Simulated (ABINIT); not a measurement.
# BaO (Fm-3m): G0W0 in ABINIT against the k mesh, part 2 of 2

Wanted: the cheapest k mesh that holds the gap of BaO (Fm-3m).

ABINIT 10.8.3; LDA and many-body steps on it, plane waves. Known limits of the many-body steps: not at the basis limit; no spin-orbit coupling; coarse k mesh.

So far. Step 4 (Empty states on the mesh, 6×6×6 mesh, 35 bands): On this mesh the gap is 1.801 eV. Step 5 (Screening, 2×2×2 mesh, 31 bands, screening to 106.1 eV): Local fields lower ε∞ by 8 %. On a Γ-centred mesh this coarse the value itself is usually too large, while a short band sum pulls it down.

The database entry behind the starting cell differs from later determinations by our own check (about 0.7 % short), so it need not match the best structure at ambient conditions.

## (8) 4×4×4

The self-energy is evaluated for the states that the input lists, and the levels follow from it, in one-shot runs by the linearised quasiparticle equation.

This step: G0W0 on LDA, plane waves, norm-conserving pseudopotentials.

The input, run.abi:

```
acell 3*1.0 Angstrom
rprim 
  -0.000000000000 2.750000000000 2.750000000000
  2.750000000000 -0.000000000000 2.750000000000
  2.750000000000 2.750000000000 -0.000000000000
ntypat 2
znucl 56 8
natom 2
typat 1 2
xred 
  0.000000000000 0.000000000000 0.000000000000
  0.500000000000 0.500000000000 0.500000000000
pp_dirpath "pseudos"
pseudos "Ba.upf, O.upf"
ecut 36
ngkpt 4 4 4
nshiftk 1
shiftk 0 0 0
kptopt 1
chksymbreak 0
istwfk *1
occopt 1
irdwfk 1
optdriver 4
nband 31
gwcalctyp 0
ecutsigx 36
symsigma 1
nkptgw 2
kptgw 
  0.5000000000 0.5000000000 0.0000000000
  0.0000000000 0.0000000000 0.0000000000
bdgw 
  6 10
  6 12
ecuteps 3.9
irdscr 1
ppmodel 1
indata_prefix "in"
outdata_prefix "out"
tmpdata_prefix "tmp"
```

Run with:

```bash
$ OMP_NUM_THREADS=1 mpirun -n 4 abinit run.abi > log
```

Numbers of over 12 decimals in the logs are rounded to 6 here.

What it wrote:

```text
.Version 10.8.3 of ABINIT. v10.8.2 released Aug 2026.

 Symmetries : space group Fm -3 m (#225); Bravais cF (face-center cubic)
[... echo of the input left out ...]
== DATASET  1 ==================================================================
-   mpi_nproc: 4, omp_nthreads: 1 (-1 if OMP is not activated)

--- !DatasetInfo
iteration_state: {dtset: 1, }
dimensions: {natom: 2, nkpt: 8, mband: 31, nsppol: 1, nspinor: 1, nspden: 1, mpw: 2914, }
cutoff_energies: {ecut:  36.0, pawecutdg:  -1.0, }
electrons: {nelect:   1.60000000E+01, charge:   0.00000000E+00, occopt:   1.00000000E+00, tsmear:   1.00000000E-02, }

 SIGMA: Calculation of the GW corrections

 Based on a program developped by R.W. Godby, V. Olevano, G. Onida, and L. Reining.
 Incorporated in ABINIT by V. Olevano, G.-M. Rignanese, and M. Torrent.
.Using double precision arithmetic ; gwpc =  8

[... cell and pseudopotentials left out ...]
--------------------------------------------------------------------------------

 ==== K-mesh for the wavefunctions ====
 Number of points in the irreducible wedge :     8
[... list of points left out ...]
 Together with 48 symmetry operations and time-reversal symmetry
 yields    64 points in the full Brillouin Zone.

 ==== Q-mesh for screening function ====
 Number of points in the irreducible wedge :     8
[... list of points left out ...]
 Together with 48 symmetry operations and time-reversal symmetry
 yields    64 points in the full Brillouin Zone.

 vcoul_init : cutoff-mode = AUXILIARY_FUNCTION
 q-points for optical limit:   1
     1)      0.000010    0.000020    0.000030
 setmesh: FFT mesh size selected  =    40x   40x   40
          total number of points  =        64000

 Number of electrons calculated from density =   16.0000; Expected =   16.0000
[...]
number of omega for Sigma on real axis              0
 max omega for Sigma on real axis  [eV]           0.00
 zcut for avoiding poles [eV]                     0.10

 EPSILON^-1 parameters (SCR file):
 dimension of the eps^-1 matrix on file            113
 dimension of the eps^-1 matrix used               113
 number of plane-waves for wavefunctions          2891
 number of bands                                    31
 number of q-points in IBZ                           8
 number of frequencies                               2
 number of real frequencies                          1
 number of imag frequencies                          1

 matrix elements of self-energy operator (all in [eV])

 Perturbative Calculation

--- !SelfEnergy_ee
iteration_state: {dtset: 1, }
kpoint     : [   0.500,    0.500,    0.000, ]
spin       : 1
KS_gap     :    1.801
QP_gap     :    3.112
Delta_QP_KS:    1.310
data: !SigmaeeData |
     Band     E0 <VxcDFT>   SigX SigC(E0)      Z dSigC/dE  Sig(E)    E-E0       E
        6   5.226 -18.429 -23.463   4.811   0.771  -0.297 -18.601  -0.171   5.055
        7   5.226 -18.429 -23.463   4.811   0.771  -0.297 -18.601  -0.171   5.055
        8   5.446 -18.417 -23.293   4.655   0.776  -0.289 -18.588  -0.171   5.275
[...]
--- !SelfEnergy_ee
iteration_state: {dtset: 1, }
kpoint     : [   0.000,    0.000,    0.000, ]
spin       : 1
KS_gap     :    3.878
QP_gap     :    5.223
Delta_QP_KS:    1.345
data: !SigmaeeData |
     Band     E0 <VxcDFT>   SigX SigC(E0)      Z dSigC/dE  Sig(E)    E-E0       E
[...]
11  10.087 -10.115  -4.929  -3.477   0.844  -0.185  -8.672   1.442  11.529
       12  10.087 -10.115  -4.929  -3.477   0.844  -0.185  -8.672   1.442  11.529

== END DATASET(S) ==============================================================
================================================================================

 -outvars: echo values of variables after computation  --------
           etotal      0.0000000000E+00
            nband          31
             nkpt           8
          spgroup         225
 [... the other variables as echoed above ...]

 Calculation completed.
```

Elapsed: 2.9 s, on 4 MPI ranks of Arm Neoverse V2, shared host; peak memory 0.15 GiB; 11 s of CPU time.

Numbers from this step:

```
G0W0 gap on the points computed              : 3.112 eV
starting gap on the mesh                     : 1.801 eV
k of the valence top                         : 0.5, 0.5, 0
k of the conduction bottom                   : 0.5, 0.5, 0
Z at the valence top                         : 0.776
Z at the conduction bottom                   : 0.848
least direct G0W0 gap on the computed points : 3.112 eV
```

The gap on the mesh goes from 1.80 eV to 3.11 eV, a correction of +1.31 eV.

## (9) Screening, 6×6×6 mesh, 31 bands, screening to 106.1 eV

This step: RPA screening on LDA, plane waves, norm-conserving pseudopotentials.

Edit run.abi of step 8 so:

```diff
@@ -15,3 +15,3 @@
 ecut 36
-ngkpt 4 4 4
+ngkpt 6 6 6
 nshiftk 1
@@ -23,17 +23,8 @@
 irdwfk 1
-optdriver 4
+optdriver 3
 nband 31
-gwcalctyp 0
-ecutsigx 36
-symsigma 1
-nkptgw 2
-kptgw 
-  0.5000000000 0.5000000000 0.0000000000
-  0.0000000000 0.0000000000 0.0000000000
-bdgw 
-  6 10
-  6 12
 ecuteps 3.9
-irdscr 1
-ppmodel 1
+inclvkb 2
+awtr 1
+symchi 1
 indata_prefix "in"
```

What it wrote:

```text
.Version 10.8.3 of ABINIT. v10.8.2 released Aug 2026.

 Symmetries : space group Fm -3 m (#225); Bravais cF (face-center cubic)
[... echo of the input left out ...]
== DATASET  1 ==================================================================
-   mpi_nproc: 4, omp_nthreads: 1 (-1 if OMP is not activated)

--- !DatasetInfo
iteration_state: {dtset: 1, }
dimensions: {natom: 2, nkpt: 16, mband: 31, nsppol: 1, nspinor: 1, nspden: 1, mpw: 2914, }
cutoff_energies: {ecut:  36.0, pawecutdg:  -1.0, }
[...]
--------------------------------------------------------------------------------
[... chi0 elements left out ...]
 For q-point:  0.000010 0.000020 0.000030
  dielectric constant =   4.1437
  dielectric constant without local fields =   4.6032

  Average fulfillment of the sum rule on Im[epsilon] for q-point    1 :     43.37  [%]
[... wings left out ...]
  q-point number  2        q = ( 0.166667, 0.000000, 0.000000) [r.l.u.]
--------------------------------------------------------------------------------
[... chi0 elements left out ...]
  Average fulfillment of the sum rule on Im[epsilon] for q-point    2 :     77.64  [%]

 [... 14 further q-points ...]
```

Elapsed: 18 s, on 4 MPI ranks; peak memory 0.67 GiB.

This step gave:

```yaml
eps_infinity_with_local_fields_on_this_mesh_along_the_program_s_q_direction: 4.144
the_same_without_local_fields: 4.603
plasma_frequency: 23.03 eV
plane_waves_in_the_screening_matrix: 113
```

## (10) 6×6×6

This step: G0W0 on LDA, plane waves, norm-conserving pseudopotentials.

Edit run.abi of step 9 so:

```diff
@@ -23,8 +23,17 @@
 irdwfk 1
-optdriver 3
+optdriver 4
 nband 31
+gwcalctyp 0
+ecutsigx 36
+symsigma 1
+nkptgw 2
+kptgw 
+  0.5000000000 0.5000000000 0.0000000000
+  0.0000000000 0.0000000000 0.0000000000
+bdgw 
+  6 10
+  6 12
 ecuteps 3.9
-inclvkb 2
-awtr 1
-symchi 1
+irdscr 1
+ppmodel 1
 indata_prefix "in"
```

What it wrote:

```text
.Version 10.8.3 of ABINIT. v10.8.2 released Aug 2026.

 Symmetries : space group Fm -3 m (#225); Bravais cF (face-center cubic)
[... echo of the input left out ...]
== DATASET  1 ==================================================================
-   mpi_nproc: 4, omp_nthreads: 1 (-1 if OMP is not activated)

--- !DatasetInfo
iteration_state: {dtset: 1, }
dimensions: {natom: 2, nkpt: 16, mband: 31, nsppol: 1, nspinor: 1, nspden: 1, mpw: 2914, }
cutoff_energies: {ecut:  36.0, pawecutdg:  -1.0, }
[...]
Band     E0 <VxcDFT>   SigX SigC(E0)      Z dSigC/dE  Sig(E)    E-E0       E
[...]
11  10.087 -10.116  -4.950  -3.474   0.844  -0.184  -8.687   1.429  11.516
       12  10.087 -10.116  -4.950  -3.474   0.844  -0.184  -8.687   1.429  11.516

== END DATASET(S) ==============================================================
================================================================================

 -outvars: echo values of variables after computation  --------
           etotal      0.0000000000E+00
            nband          31
             nkpt          16
          spgroup         225
 [... the other variables as echoed above ...]

 Calculation completed.
```

Run time: 3.9 s. Hardware: 4 MPI ranks; peak memory 0.58 GiB; 15 s of CPU time.

This step gave:

* G0W0 gap on the points computed: 3.140 eV
* starting gap on the mesh: 1.801 eV
* k of the valence top: 0.5, 0.5, 0
* k of the conduction bottom: 0.5, 0.5, 0
* least direct G0W0 gap on the computed points: 3.140 eV

Against the run before, the gap moves by +0.028 eV.

## (11) Side by side

Times are wall times on 4 MPI ranks of Arm Neoverse V2, shared host, good to a factor of about two. A run's time includes the screening step that it read.

| run | mesh | bands | screening cutoff (eV) | DFT gap (eV) | gap on the mesh (eV) | direct (eV) | ε∞ used | time |
| --- | --- | --- | --- | --- | --- | --- | --- | --- |
| 2×2×2 | 2×2×2 | 31 | 106.1 | 1.801 | 2.658 | 2.658 | 6.84 | 4.4 s |
| 4×4×4 | 4×4×4 | 31 | 106.1 | 1.801 | 3.112 | 3.112 | 4.34 | 7.2 s |
| 6×6×6 | 6×6×6 | 31 | 106.1 | 1.801 | 3.140 | 3.140 | 4.14 | 22 s |

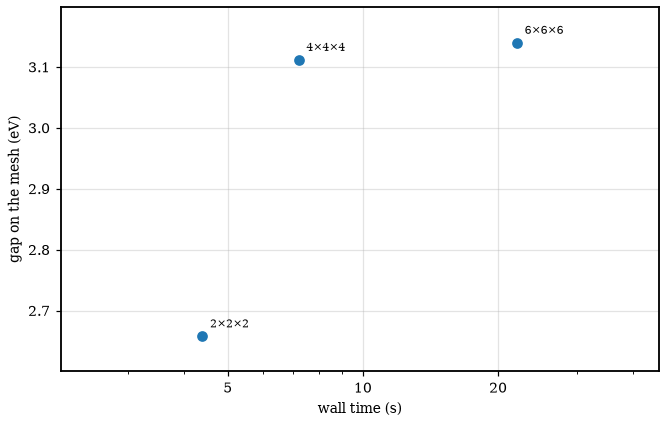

Result against wall time.

## (12) Results

```json
{"2×2×2": "2.658 eV", "4×4×4": "3.112 eV", "6×6×6": "3.140 eV", "known limits": "not at the basis limit; no spin-orbit coupling; coarse k mesh"}
```

The setting moved: k mesh. From 2×2×2 to 6×6×6 the gap moves by +0.48 eV, for 5.0 times the time. The last step still moves it by +0.028 eV. Bands and screening cutoff are coupled, so a series along one setting does not show full convergence. Bands and cutoff are finite, so the gap is not at the basis limit. The miss can reach some tenths of an eV and take either sign; the mesh is an error of its own. In the G0W0 runs levels were corrected at 2 k points alone, so a gap called «on the mesh» is the least over those, and an edge elsewhere would be missed. The 2×2×2 mesh is coarse for this cell, which bears on the long-range parts of exchange and screening. The many-body steps are scalar-relativistic: spin-orbit coupling is not in them.

[Paths, hosts, dates, memory and timing lines, banners, echoed tables and standing remarks are left out of the program output.]

[Logs are printed without paths, hosts, clocks, repeated set-up lines and the standing remarks that a program may print on its own settings, such as how far it seeks lower states.]

[Runs of the session that timed out or met a known fault of the program may be left out.]

[Hosts, paths, dates, database ids (printed as entryN), source tags and the programs' standing remarks are cut or masked in the printed files.]

[G0W0 gaps are taken among the corrected bands and points alone; a level outside them can change the order at an edge.]

[Where the unnamed code stands beside ABINIT at settings called matched, ABINIT's density can come from a denser mesh and the files from another edition; pairs whose starting gaps differed by over 0.03 eV were left out, so agreement reads better than it is.]
